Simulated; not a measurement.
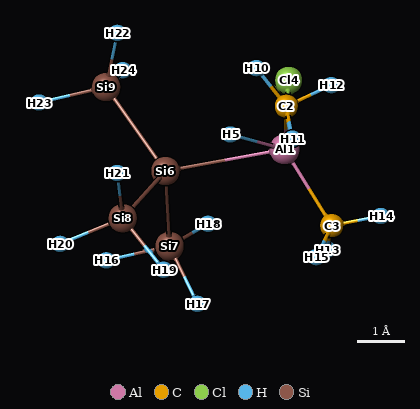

**Figure 1.** The structure as given in the input (ball-and-stick view, seen at a tilt; atoms are numbered from 1 in the order of the input). Sticks mark near contacts.

**Run report: C2H16AlClSi4, single-point calculation**

The run: single-point calculation of C2H16AlClSi4. Method and program: RKS PBE0-D4/def2-TZVPP.

The geometry is a transition state. The reaction was set up to form Al1–Si6 and C2–H5 and to break Al1–C2 and H5–Si6 (atoms counted from 1 in the order of the input); sticks are drawn by distance alone. The geometry comes from this level: PBE0-D4/def2-TZVP.

Output:
```
Functional definition: PBE0
  name "PBE0"
  cite "Adamo & Barone, J. Chem. Phys. 110, 6158 (1999) doi:10.1063/1.478522"
  cite "Perdew, Burke & Ernzerhof, Phys. Rev. Lett. 77, 3865 (1996) doi:10.1103/PhysRevLett.77.3865"
  parent pbe
  parameter a = 0.25
  parameter kappa = 0.804
  parameter beta = 0.06672455060314922
  exchange = (1 - a)*pbe_x(kappa = kappa, mu = beta*pi^2/3) + a*exact_x
  correlation = pbe_c(beta = beta)
3093 factors; their error is unknown
mean field evaluation 1: about -52933.7959 eV, gradient 7.0e1 eV
mean field evaluation 2: about -52926.5238 eV, gradient 8.1e1 eV
mean field evaluation 4: about -52944.9170 eV, gradient 6.1e0 eV
mean field evaluation 8: about -52945.0248 eV, gradient 1.0e-1 eV
mean field evaluation 16: about -52945.1221 eV, gradient 1.4e-4 eV
mean field -52945.12210748 eV, -1945.6973499570 hartree, gradient 6.0e-5 eV, S^2 0.000000; 0 other end points of the search recorded, 0 dependent functions left out
reference -52945.12216004 eV, -1945.6973518889 hartree; 57, 57 occupied and 481, 481 virtual orbitals, 3093 factors
Total energy: -52945.84923418 eV, -1945.7240713704 hartree
```

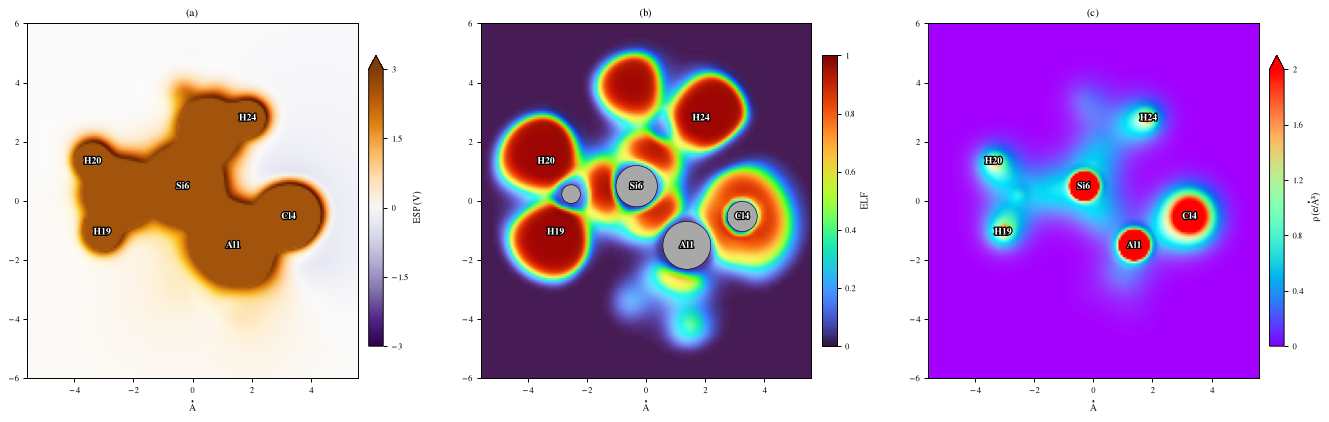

**Figure 2.** (a) molecular electrostatic potential; (b) electron localisation function; (c) total electron density on the plane of atoms Cl4, Al1 and Si6. Grey discs, where drawn, cover atomic cores. The section cuts through Al, Cl, Si and H sites. Al–Cl (2.11 Å): ρ is about 0.72 e/Å³ halfway; the ELF peaks at about 0.85 in the valence shell of Cl, 0.9 Å from its nucleus, and is about 0.80 at the midpoint.

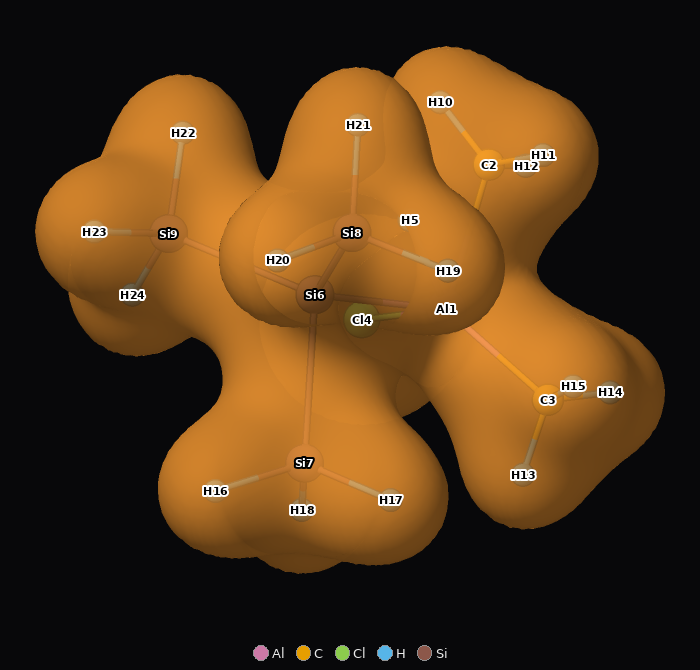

**Figure 3.** Isosurface of the total electron density at 0.1 e/Å³ (orange), seen at a tilt. At this value the surface is in one piece. On the grid the lowest density along these lines, outside the cores, is 0.64 e/Å³ (C–Al, 1.94 Å), 0.5 e/Å³ (Al–Cl, 2.11 Å), 0.61 e/Å³ (Si–Si, 2.33 Å) and 0.29 e/Å³ (Al–Si, 2.63 Å).

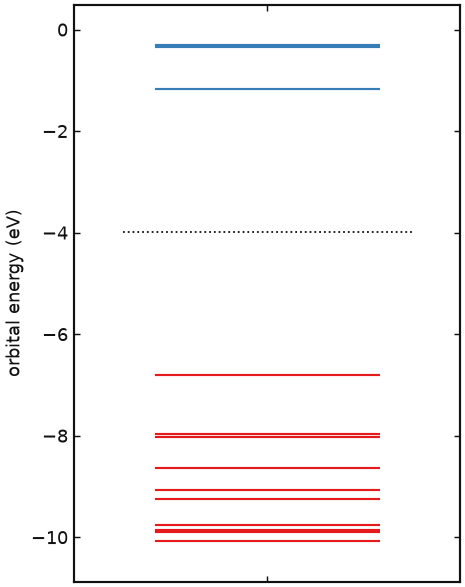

**Figure 4.** Orbital energies near the frontier; the dotted line parts filled from empty levels, and levels within 0.02 eV of each other stand side by side. Highest filled −6.80 eV, lowest empty −1.17 eV, 5.63 eV apart.

This output came from the following input.

Input file:
```yaml
crystal:
  periodic: [false, false, false]
  atoms:
    - {symbol: Al, position_ang: [-1.398413, 0.955667, 0.351913]}
    - {symbol: C, position_ang: [-0.114381, 2.380420, 1.200190]}
    - {symbol: C, position_ang: [-2.076741, 1.515478, -1.375443]}
    - {symbol: Cl, position_ang: [-2.572598, 0.101134, 1.887243]}
    - {symbol: H, position_ang: [0.237746, 0.967602, 0.723193]}
    - {symbol: Si, position_ang: [0.562065, -0.771669, 0.092912]}
    - {symbol: Si, position_ang: [-0.651551, -2.030160, -1.461326]}
    - {symbol: Si, position_ang: [2.582230, -0.194817, -0.920288]}
    - {symbol: Si, position_ang: [0.890929, -2.020235, 2.036105]}
    - {symbol: H, position_ang: [0.532572, 2.211041, 2.062421]}
    - {symbol: H, position_ang: [0.401767, 2.990932, 0.458758]}
    - {symbol: H, position_ang: [-0.980794, 2.942747, 1.579952]}
    - {symbol: H, position_ang: [-2.675813, 0.730973, -1.844781]}
    - {symbol: H, position_ang: [-2.715119, 2.397449, -1.266039]}
    - {symbol: H, position_ang: [-1.261304, 1.772747, -2.057143]}
    - {symbol: H, position_ang: [-0.044463, -3.378658, -1.633610]}
    - {symbol: H, position_ang: [-0.650995, -1.335859, -2.777397]}
    - {symbol: H, position_ang: [-2.059062, -2.194903, -1.008134]}
    - {symbol: H, position_ang: [2.316413, 0.647075, -2.119371]}
    - {symbol: H, position_ang: [3.341226, -1.401635, -1.345157]}
    - {symbol: H, position_ang: [3.429814, 0.588819, 0.020517]}
    - {symbol: H, position_ang: [1.315684, -1.124376, 3.145888]}
    - {symbol: H, position_ang: [1.955663, -3.038518, 1.825009]}
    - {symbol: H, position_ang: [-0.364976, -2.711055, 2.424487]}
basis:
  gaussian: {orbitals: def2-TZVPP}
hamiltonian: {xc: pbe0, dispersion: d4}
output: {orbitals: {seedname: orbitals}}
```

Launch command:
```bash
dft run in.yaml --threads 4 --pin off --events-out ev --progress --plain --max-ram 66560MiB --backend cuda --devices 0, --max-vram 37GiB
```

Key numbers:

```tsv
quantity	value
outcome	converged
total energy	−52945.8492 eV
mean-field energy	−52945.1222 eV
dispersion energy	−0.7271 eV
SCF solution under orbital rotations	stable
HOMO	−6.80 eV
LUMO	−1.17 eV
hardware	4 CPU threads and a GPU, shared host
wall time	15 s (CPU time 8.1 s; the host was busy)
peak memory	1.1 GiB
```

Hardware used: one NVIDIA H100 GPU, with 4 threads of AMD EPYC 7R13. The machine and GPU were shared, and the program was a development build.
